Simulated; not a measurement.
# Angle-resolved view of monolayer CeBrO, part 2 of 5

Aim: the bands that angle-resolved photoemission would see on monolayer CeBrO, and the vacuum level.

DFT, PBEsol+U, plane-wave PAW, default files, scalar-relativistic (the session's first sound run).

So far, gap on the k-mesh (eV): step 2 (the crystal that the slab is cut from) 2.15.

In doubt: a part-filled 4f shell, where there is one, can sit in one of many states, so energies may not be the lowest and differences between runs may mislead; derivatives with an open 4f shell can jump between states, which bears on forces and vibrations.

## 3. Relaxation

System of this step: CeBrO. The cell holds 6 atoms: 2 Br, 2 Ce and 2 O. Cell: a = 3.995 Å, b = 3.995 Å, c = 21.910 Å, α = 90.0°, β = 90.0°, γ = 120.0°. It derives from CeBrO. How the cell was made: sheets cut from a layered crystal; 1 sheet. Regions: L1, 1 atom (1 Br); L2, 1 atom (1 Ce); L3, 1 atom (1 O); in, 2 atoms (1 O and 1 Ce); rest, 1 atom (1 Br). Vacuum lies along c.

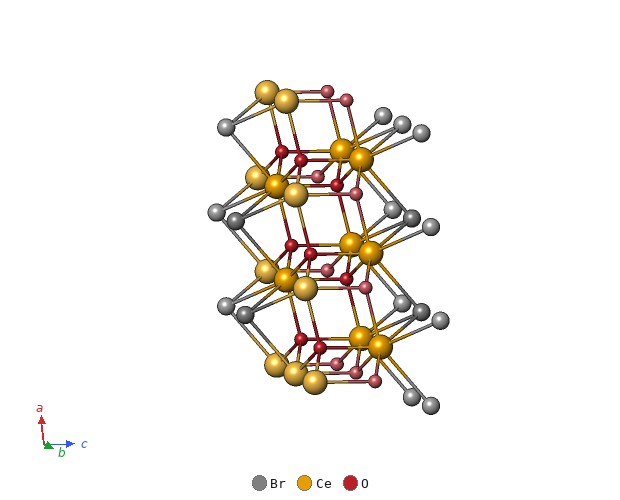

The cell of this step (bromine grey, cerium orange, oxygen red). 2×1×1 cells are drawn. Some periodic images of atoms are drawn too.

Levels and vacuum steps follow bond lengths, so the atoms are relaxed first. A dispersion term is on.

The input, input.yaml:

```yaml
crystal:
  lattice:
    - [3.995488121, 0.0, 0.0]
    - [-1.99774406, 3.460194213, 0.0]
    - [0.0, 0.0, 21.9100597338]
  atoms:
    - { symbol: Br, position: [0.333333333, 0.666666667, 0.657691486] }
    - { symbol: Ce, position: [0.0, 0.0, 0.567099565], spin: 1.0 }
    - { symbol: O, position: [0.666666667, 0.333333333, 0.540662637] }
    - { symbol: O, position: [0.0, 0.0, 0.459337363] }
    - { symbol: Ce, position: [0.666666667, 0.333333333, 0.432900435], spin: 1.0 }
    - { symbol: Br, position: [0.333333333, 0.666666667, 0.342308514] }
magnetization:
  spin_polarized: true
kpoints:
  mp_grid: { grid: [12, 12, 1] }
scf:
  occupations: { method: fermi_dirac, width: 0.05 }
  n_extra_bands: 8
hamiltonian:
  xc: pbesol
  pseudopotentials: { kind: paw }
  dispersion: d3bj
  hubbard: [{ species: Ce, l: f, u_eff: 5 }]
output:
  forces: true
  write_potential: true
  volumetric_format: []
relax:
  f_tol: 0.03
  max_steps: 45
```

Launch:

```
$ dft run input.yaml --threads 4 --pin off --max-ram 12288MiB --backend cpu --events-out ev --progress --plain --runs-dir out
```

Numbers of over 12 decimals in the logs are rounded to 6 here.

The log of the run:

```text
[...]
Crystal: 6 atoms, lattice volume = 302.910 Å³
Basis set: ecut = 420 eV, 5977 PW (Γ), exchange–correlation on 54×54×300 points (8 copies of the dense FFT grid, shifted against one another)
Bands: 33, of which v1, the nominal top of the filled ones, is band 25 counted from 1 (24 counted from 0)
Symmetry: 12 space group operations
[...]
k-points: 19 of 144
[...]
Starting moments: Σ|m| = 2 μB on 2 of 6 sites
[...]
SCF iter   1: F=—  HF=-19578.883170 eV  |F-HF|=—  |Δ(HF+E_count)|=         —  Δρ=4.88e-2 (↑4.88e-2 ↓4.48e-2)  dr2=3.35e1  dr2_m=3.95e-1  M=0.005 μB ∫|m|=0.263 μB  β_m=0.30  ethr=3.10e-3  ⟨swp⟩=8.3  Hψ=5940  notcnv=0
[...]
SCF iter   8: F=—  HF=-19574.883104 eV  |F-HF|=—  |Δ(HF+E_count)|=   2.64e-1  Δρ=2.45e-3 (↑2.45e-3 ↓1.35e-3)  dr2=4.60e-2  dr2_m=1.17e-3  M=2.000 μB ∫|m|=2.142 μB  β_m=0.30  ethr=5.77e-5  ⟨swp⟩=9.0  Hψ=4070  notcnv=0  defer=82
[...]
spin-set hold released at iteration 8 (site moments contracting): the magnetisation degrees of freedom join the quasi-Newton model from the next iteration; the mixer history was flushed
SCF iter   9: F=—  HF=-19575.013737 eV  |F-HF|=—  |Δ(HF+E_count)|=   1.31e-1  Δρ=6.21e-4 (↑5.39e-4 ↓6.21e-4)  dr2=2.27e-3  dr2_m=4.27e-4  M=2.000 μB ∫|m|=2.150 μB  β_m=0.65  ethr=5.77e-5  ⟨swp⟩=5.7  Hψ=3011  notcnv=0  defer=103
[...]
SCF iter  42: F=-19575.479114 eV  HF=-19575.479114 eV  |F-HF|=2.49e-7  |Δ(HF+E_count)|=   1.02e-5  Δρ=3.78e-6 (↑3.78e-6 ↓1.56e-6)  dr2=8.73e-8  dr2_m=1.10e-8  M=2.000 μB ∫|m|=2.147 μB  ethr=8.67e-10  ⟨swp⟩=9.6  Hψ=10982  notcnv=0
SCF 1 converged in 42 iterations: F = -19575.479114 eV  dr2 = 8.73e-8
[...]
relax step   1: F+E_penalty+E_count = -19575.47911375 eV  Δ(F+E_penalty+E_count) = +0.000e0 eV  max|allowed force component| = 5.646e-1 eV/Å  Δτ_max = 0.0000 Å  (42 SCF iters, dr2 threshold 2.25e-5 eV, accepted)
[...]
Starting moments: Σ|m| = 2 μB on 2 of 6 sites; this step starts from the density that it was given
[...]
iter 1 solved again at ethr=1.82e-4 eV; its pass at ethr=3.10e-3 eV (dr2=9.09e-2 eV) is discarded
[...]
SCF iter   6: F=-19575.397536 eV  HF=-19575.397531 eV  |F-HF|=5.27e-6  |Δ(HF+E_count)|=   3.72e-5  Δρ=2.82e-5 (↑2.82e-5 ↓1.74e-5)  dr2=4.89e-6  dr2_m=6.03e-7  M=2.000 μB ∫|m|=2.148 μB  ethr=3.98e-8  ⟨swp⟩=13.1  Hψ=13046  notcnv=0
SCF 2 converged in 6 iterations: F = -19575.397536 eV  dr2 = 4.89e-6
relax step   2: F+E_penalty+E_count = -19575.39753648 eV  Δ(F+E_penalty+E_count) = +8.158e-2 eV  max|allowed force component| = 1.265e0 eV/Å  Δτ_max = 0.0872 Å  (6 SCF iters, dr2 threshold 1.99e-5 eV, rejected (line search))
SCF iter   1: F=—  HF=-19575.474327 eV  |F-HF|=—  |Δ(HF+E_count)|=         —  Δρ=5.71e-3 (↑5.71e-3 ↓5.04e-3)  dr2=4.72e-2  dr2_m=7.26e-2  M=2.000 μB ∫|m|=2.145 μB  β_m=0.30  ethr=9.73e-4  ⟨swp⟩=7.7  Hψ=3966  notcnv=0  defer=144
[...]
SCF iter   8: F=-19575.495221 eV  HF=-19575.495221 eV  |F-HF|=8.06e-9  |Δ(HF+E_count)|=   2.44e-7  Δρ=1.53e-6 (↑1.53e-6 ↓1.18e-6)  dr2=1.67e-8  dr2_m=8.16e-10  M=2.000 μB ∫|m|=2.147 μB  ethr=2.00e-10  ⟨swp⟩=11.1  Hψ=9832  notcnv=0
SCF 3 converged in 8 iterations: F = -19575.495221 eV  dr2 = 1.67e-8
relax step   3: F+E_penalty+E_count = -19575.49522094 eV  Δ(F+E_penalty+E_count) = -1.611e-2 eV  max|allowed force component| = 2.522e-2 eV/Å  Δτ_max = 0.0247 Å  (8 SCF iters, accepted)
NSCF: frozen V_eff on 19 k-points
the band table was solved once a step of the walk had ended and its energy, with any forces and stress, was formed, with the checks that follow a solve (9012 applications of the Hamiltonian). They found nothing against the state; the energy, forces and stress were not computed again (output.eigenvalues in the input reference)
WARN: The output density's exchange-correlation potential varies sharply where the density is thin. Do not read a vacuum level from v_tot or v_xc, or from such a field of the output density. On a cell that repeats whose density bears no net charge and no dipole along the vacuum's axis use v_es (v_loc + v_h of the components); under efield.dipole_correction with no amplitude use v_es + v_field, which holds any externa [...]
SCF converged after 8 iterations
Magnetization: 2.0000 μB (26.0000 up, 24.0000 down)
Absolute magnetization: 2.1095 μB (∫|ρ↑−ρ↓|, with the PAW one-centre terms)
[...]
Per-site moments (μB) at R_I (Å): [(-0.00563112, 1.249063), (0.924454, 0.978634), (-0.012634, 0.978634), (-0.012634, 0.978634), (0.924454, 0.978634), (-0.00563112, 1.249063)]
Free energy (F): -19575.495221 eV
[...]
Internal energy: -19575.495221 eV  (E = F + TS)
E sigma→0 (E₀):  -19575.495221 eV
Fermi energy:    1.089926 eV
[...]
--- Forces (eV/Å), atoms counted from 1 ---
  atom   1  Br     0.00000000     0.00000000    -0.00523015
  atom   2  Ce     0.00000000     0.00000000     0.02430751
  atom   3  O     -0.00000000    -0.00000000     0.02521843
  atom   4  O      0.00000000     0.00000000    -0.02521843
  atom   5  Ce    -0.00000000     0.00000000    -0.02430751
  atom   6  Br     0.00000000     0.00000000     0.00523015
  max |Σ_I F_I| component: 3.47e-18 eV/Å
--- Band table (eV; the first three rows and the last of 38) ---
  k-point 0 ↑: bands = [... 21 lower, -1.3031, -1.2261, -1.2261, -0.9520, -0.0880, 3.2999, 3.6440, 3.8071, ... 4 higher]
  k-point 1 ↑: bands = [... 21 lower, -1.3608, -1.3589, -1.2550, -0.9353, -0.0890, 3.2943, 3.5786, 3.8511, ... 4 higher]
  k-point 2 ↑: bands = [... 21 lower, -1.6218, -1.4858, -1.3442, -0.9013, -0.1306, 3.2334, 3.5367, 3.9521, ... 4 higher]
  k-point 18 ↓: bands = [... 21 lower, -1.9438, -1.9438, -1.6775, 2.4162, 3.9959, 4.6054, 4.6309, 4.6309, ... 4 higher]
Occupation matrices written to <dir>
--- The result so far, ahead of a search for a lower minimum behind the relaxation; the run's own can be another ---
--- Relaxed structure (3 steps of the walk, 2 accepted, 0 SCFs on fresh bases) ---
  F+E_penalty+E_count = -19575.49522094 eV   max|allowed force component| = 2.522e-2 eV/Å
  atoms:
    - { symbol: Br, position: [0.333333, 0.666667, 0.657756] }
    - { symbol: Ce, position: [-1.3230951795501524e-19, 1.323095179219004e-19, 0.568229] }
    - { symbol: O, position: [0.666667, 0.333333, 0.540052] }
    - { symbol: O, position: [0, 0, 0.459948] }
    - { symbol: Ce, position: [0.666667, 0.333333, 0.431771] }
    - { symbol: Br, position: [0.333333, 0.666667, 0.342244] }
--- Search for a lower minimum behind the relaxation: the rows below count on from the relaxation's ---
SCF iter   1: F=—  HF=-19578.797979 eV  |F-HF|=—  |Δ(HF+E_count)|=         —  Δρ=4.87e-2 (↑4.87e-2 ↓4.48e-2)  dr2=3.38e1  dr2_m=3.93e-1  M=0.009 μB ∫|m|=0.265 μB  β_m=0.30  ethr=3.10e-3  ⟨swp⟩=8.4  Hψ=5923  notcnv=0
[...]
SCF iter  33: F=-19575.495221 eV  HF=-19575.495221 eV  |F-HF|=3.29e-9  |Δ(HF+E_count)|=   2.06e-8  Δρ=7.13e-7 (↑7.13e-7 ↓4.21e-7)  dr2=5.42e-9  dr2_m=1.90e-10  M=2.000 μB ∫|m|=2.147 μB  ethr=3.46e-12  ⟨swp⟩=1.4  Hψ=3901  notcnv=0
SCF 1 converged in 33 iterations: F = -19575.495221 eV  dr2 = 5.42e-9
Symmetry: 6 space group operations
k-points: 19 of 144 (time reversal used)
Starting moments: Σ|m| = 1.84 μB on 2 of 6 sites
SCF iter   1: F=—  HF=-19578.922448 eV  |F-HF|=—  |Δ(HF+E_count)|=         —  Δρ=4.61e-2 (↑4.61e-2 ↓4.61e-2)  dr2=3.35e1  dr2_m=2.74e-1  M=-0.000 μB ∫|m|=0.476 μB  β_m=0.30  ethr=3.10e-3  ⟨swp⟩=9.8  Hψ=6301  notcnv=0
[...]
SCF iter  40: F=-19575.498231 eV  HF=-19575.498231 eV  |F-HF|=4.26e-10  |Δ(HF+E_count)|=   4.07e-8  Δρ=6.91e-7 (↑6.14e-7 ↓6.91e-7)  dr2=1.86e-9  dr2_m=8.81e-10  M=0.000 μB ∫|m|=2.118 μB  ethr=2.00e-10  ⟨swp⟩=4.1  Hψ=3365  notcnv=0
SCF 2 converged in 40 iterations: F = -19575.498231 eV  dr2 = 1.86e-9
[...]
SCF iter   5: F=—  HF=-19575.495221 eV  |F-HF|=—  |Δ(HF+E_count)|=   2.86e-7  Δρ=8.46e-6 (↑8.46e-6 ↓5.90e-6)  dr2=4.58e-7  dr2_m=3.62e-8  M=2.000 μB ∫|m|=2.147 μB  β_m=0.63  ethr=7.55e-10  ⟨swp⟩=3.0  Hψ=2278  notcnv=0
WARN: a single-point calculation of the run's input, under the relaxation's own `scf.mixing.negative_modes` where the relaxation goes by `scf.lower_state_search: light` itself or types `scf.max_iter`, was made at the relaxed geometry, from the atoms, with one SCF from other starting moments behind it, in 78 SCF iterations in all. It converged 3.0 meV below the relaxation's final energy, with moments (-0.01, 0.92, 0.0 [...]
WARN: this relaxation goes on in a lower state, found at its end (end_state_compared): <dir> holds labels of the higher one, and is kept as <dir>
[...]
SCF iter   1: F=—  HF=-19575.498177 eV  |F-HF|=—  |Δ(HF+E_count)|=         —  Δρ=3.78e-6 (↑3.78e-6 ↓3.74e-6)  dr2=1.64e-7  dr2_m=1.16e-9  M=0.000 μB ∫|m|=2.118 μB  β_m=0.30  ethr=2.06e-6  ⟨swp⟩=4.1  Hψ=10701  notcnv=0
eigensolver tolerance schedule: the retry pair's looser diagonalisation over-reported the residual by 6309.15 of it (diagonalisation noise at an unbounded share of the residual, at the tolerance the schedule requests for it); recorded, not acted on — ethr = c·dr2/N_el stays at c = 1.0e-1
[...]
SCF iter   2: F=—  HF=-19575.498231 eV  |F-HF|=—  |Δ(HF+E_count)|=   5.38e-5  Δρ=2.59e-6 (↑2.54e-6 ↓2.59e-6)  dr2=7.68e-8  dr2_m=4.90e-10  M=0.000 μB ∫|m|=2.118 μB  β_m=0.24  ethr=2.00e-10  ⟨swp⟩=9.8  Hψ=12372  notcnv=0
SCF iter   3: F=-19575.498231 eV  HF=-19575.498231 eV  |F-HF|=1.90e-8  |Δ(HF+E_count)|=   1.28e-8  Δρ=1.44e-6 (↑1.40e-6 ↓1.44e-6)  dr2=2.40e-8  dr2_m=4.06e-10  M=0.000 μB ∫|m|=2.118 μB  ethr=1.54e-10  ⟨swp⟩=9.4  Hψ=9146  notcnv=0
SCF 3 converged in 3 iterations: F = -19575.498231 eV  dr2 = 2.40e-8
relax step   4: F+E_penalty+E_count = -19575.49823059 eV  Δ(F+E_penalty+E_count) = -3.010e-3 eV  max|allowed force component| = 2.135e-2 eV/Å  Δτ_max = 0.0000 Å  (3 SCF iters, accepted)
[...]
SCF converged after 3 iterations
Magnetization: 0.0000 μB (25.0000 up, 25.0000 down)
Absolute magnetization: 2.0800 μB (∫|ρ↑−ρ↓|, with the PAW one-centre terms)
[...]
Per-site moments (μB) at R_I (Å): [(-0.00576877, 1.249063), (0.922560, 0.978634), (-0.00437368, 0.978634), (0.00437541, 0.978634), (-0.922559, 0.978634), (0.00576863, 1.249063)]
Free energy (F): -19575.498231 eV
[...]
Internal energy: -19575.498231 eV  (E = F + TS)
E sigma→0 (E₀):  -19575.498231 eV
Fermi energy:    0.983332 eV
[...]
--- Forces (eV/Å), atoms counted from 1 ---
  atom   1  Br     0.00000000    -0.00000000    -0.00525860
  atom   2  Ce     0.00000000     0.00000000     0.01609821
  atom   3  O      0.00000000     0.00000000     0.02135053
  atom   4  O      0.00000000     0.00000000    -0.02134291
  atom   5  Ce     0.00000000    -0.00000000    -0.01609739
  atom   6  Br    -0.00000000     0.00000000     0.00524838
  max |Σ_I F_I| component: 1.78e-6 eV/Å
--- Band table (eV; the first three rows and the last of 38) ---
  k-point 0 ↑: bands = [... 21 lower, -1.2997, -1.2213, -1.2213, -0.4535, 3.2416, 3.7399, 3.9078, 3.9078, ... 4 higher]
  k-point 1 ↑: bands = [... 21 lower, -1.3548, -1.3381, -1.2503, -0.4407, 3.2508, 3.6858, 3.9532, 4.0026, ... 4 higher]
  k-point 2 ↑: bands = [... 21 lower, -1.5301, -1.4808, -1.3391, -0.4498, 3.2211, 3.6576, 4.0559, 4.1181, ... 4 higher]
  k-point 18 ↓: bands = [... 21 lower, -2.0295, -1.9459, -1.6846, -0.6250, 2.2934, 3.8535, 4.1752, 4.3043, ... 4 higher]
Occupation matrices written to <dir>
--- Relaxed structure (4 steps of the walk, 3 accepted, 0 SCFs on fresh bases) ---
  F+E_penalty+E_count = -19575.49823059 eV   max|allowed force component| = 2.135e-2 eV/Å
  atoms:
    - { symbol: Br, position: [0.333333, 0.666667, 0.657756], spin: -0.01 }
    - { symbol: Ce, position: [-1.3230951795501524e-19, 1.323095179219004e-19, 0.568229], spin: 0.92 }
    - { symbol: O, position: [0.666667, 0.333333, 0.540052], spin: 0.0 }
    - { symbol: O, position: [0, 0, 0.459948], spin: 0.0 }
    - { symbol: Ce, position: [0.666667, 0.333333, 0.431771], spin: -0.92 }
    - { symbol: Br, position: [0.333333, 0.666667, 0.342244], spin: 0.01 }
```

The job ended after 3.4 min (4 threads of Arm Neoverse V1, shared host; peak memory 1.1 GiB).

The steps of the relaxation:

| step | energy less that of the first step (eV) | largest force component (eV/Å) |
| --- | --- | --- |
| 1 | 0.0000 | 0.5646 |
| 2 | 0.0816 | 1.2646 |
| 3 | -0.0161 | 0.0252 |
| 4 | -0.0191 | 0.0214 |

Relaxation step 2 was tried and not accepted.

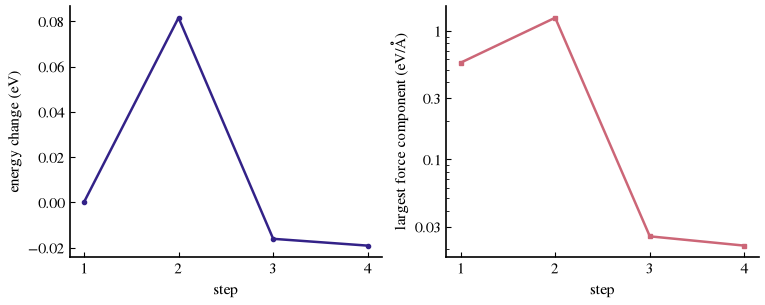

Energy and largest force along the relaxation.

The atoms that moved most (Å):

| atom | dx | dy | dz | length |
| --- | --- | --- | --- | --- |
| Ce2 | 0.000 | 0.000 | 0.025 | 0.025 |
| Ce5 | 0.000 | 0.000 | -0.025 | 0.025 |
| O3 | 0.000 | 0.000 | -0.013 | 0.013 |
| O4 | 0.000 | 0.000 | 0.013 | 0.013 |

The relaxed structure:

```xyz
6
Lattice="3.9955 0.0000 0.0000 -1.9977 3.4602 0.0000 0.0000 0.0000 21.9101" Properties=species:S:1:pos:R:3
Br    0.0000    2.3068   14.4115
Ce    0.0000    0.0000   12.4499
O     1.9977    1.1534   11.8326
O     0.0000    0.0000   10.0775
Ce    1.9977    1.1534    9.4601
Br    0.0000    2.3068    7.4986
```

This step gave:

```
free energy                                                         : -19575.4982 eV
Fermi energy                                                        : 0.9833 eV
absolute magnetization                                              : 2.080 μB
site moments                                                        : -0.005769, 0.9226, -0.004374, 0.004375, -0.9226, 0.005769 μB
symmetry operations                                                 : 6
gap on the k-mesh                                                   : 2.734 eV
ionisation potential, upper face                                    : 6.731 eV
upper vacuum level less the lowest empty level (Kohn–Sham affinity) : 3.997 eV
ionisation potential, lower face                                    : 6.731 eV
```

The relaxation ends 3.2 meV an atom lower, with a largest force component of 0.021 eV/Å.

(Continued in part 3 of 5.)

[Logs are printed without paths, hosts, clocks, repeated set-up lines and the standing remarks that a program may print on its own settings, such as how far it seeks lower states.]

[Hosts, paths, dates, database ids (printed as entryN), source tags and the programs' standing remarks are cut or masked in the printed files.]

[Maps of the electrostatic potential energy from the program leave out the sawtooth potential of an applied field or a dipole correction, so their vacuum need not be flat; work functions include it.]
